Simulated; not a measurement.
# MoTe₂: Seebeck coefficient of holes by LDA, r²SCAN, PBE and PBEsol

MoTe₂ (space group P6₃/mmc, No. 194), with a = 3.518 Å and c = 13.974 Å. The same cell, computed in the unnamed code with LDA, r²SCAN, PBE and PBEsol; rigid bands, constant relaxation time.

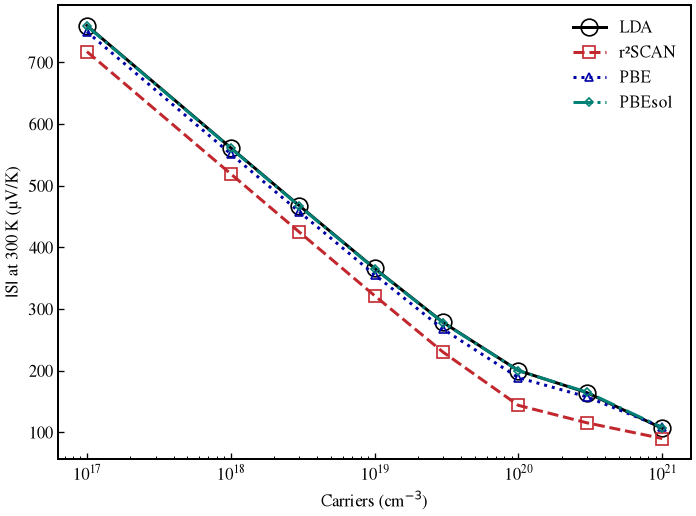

| functional | gap (eV) | |S| at 10²⁰ cm⁻³ (µV/K) |
| --- | --- | --- |
| LDA | 0.69 | 200 |
| r²SCAN | 0.84 | 144 |
| PBE | 0.72 | 188 |
| PBEsol | 0.70 | 200 |

At 10²⁰ cm⁻³ |S| of holes runs from 144 µV/K with r²SCAN to 200 µV/K with LDA, so the shape of the band edge depends on the functional. The bands have no spin–orbit coupling, which in a crystal with Te shifts and splits the band edges somewhat.

Measured cost of this study's runs, whether or not they are used above (Te2Mo, 6 atoms), all on 4 threads of Arm Neoverse V2, shared host:

| program | run | level | k-mesh | cutoff | dense mesh | runs | wall time |
| --- | --- | --- | --- | --- | --- | --- | --- |
| unnamed code | SCF | LDA | 6×6×2 | 420 eV | – | 1 | 2 s |
| unnamed code | relaxation of atoms | LDA | 9×9×2 | 420 eV | – | 1 | 12 s |
| unnamed code | SCF, dense-mesh levels and bands, from a saved state | LDA | 9×9×2 | 420 eV | 18×18×4 | 1 | 14 s |
| unnamed code | SCF and states at listed k-points, from a saved state | LDA | 9×9×2 | 420 eV | – | 3 | 3.8 to 20 s each |
| unnamed code | SCF | PBE, spin-orbit | 9×9×2 | 420 eV | – | 1 | 28 s |
| unnamed code | SCF, dense-mesh levels and bands, from a saved state | PBE, spin-orbit | 9×9×2 | 420 eV | 18×18×4 | 1 | 4.4 min |
| unnamed code | SCF and states at listed k-points, from a saved state | PBE, spin-orbit | 9×9×2 | 420 eV | – | 3 | 53 s to 6.1 min each |
| BoltzTraP2 | BoltzTraP2 interpolation and integration | PBE, spin-orbit | – | – | 18×18×4 | 1 | 5.4 s |
| unnamed code | SCF | r2SCAN | 9×9×2 | 500 eV | – | 1 | 6.4 s |
| unnamed code | SCF, dense-mesh levels and bands, from a saved state | r2SCAN | 9×9×2 | 500 eV | 18×18×4 | 1 | 24 s |
| unnamed code | SCF and states at listed k-points, from a saved state | r2SCAN | 9×9×2 | 500 eV | – | 3 | 6.8 to 32 s each |
| unnamed code | SCF | PBE | 9×9×2 | 420 eV | – | 1 | 3.1 s |
| unnamed code | SCF, dense-mesh levels and bands, from a saved state | PBE | 9×9×2 | 420 eV | 18×18×4 | 1 | 14 s |
| unnamed code | SCF and states at listed k-points, from a saved state | PBE | 9×9×2 | 420 eV | – | 3 | 3.7 to 19 s each |
| unnamed code | SCF | PBEsol | 9×9×2 | 420 eV | – | 1 | 4.2 s |
| unnamed code | SCF, dense-mesh levels and bands, from a saved state | PBEsol | 9×9×2 | 420 eV | 18×18×4 | 1 | 14 s |
| unnamed code | SCF and states at listed k-points, from a saved state | PBEsol | 9×9×2 | 420 eV | – | 3 | 3.9 to 20 s each |
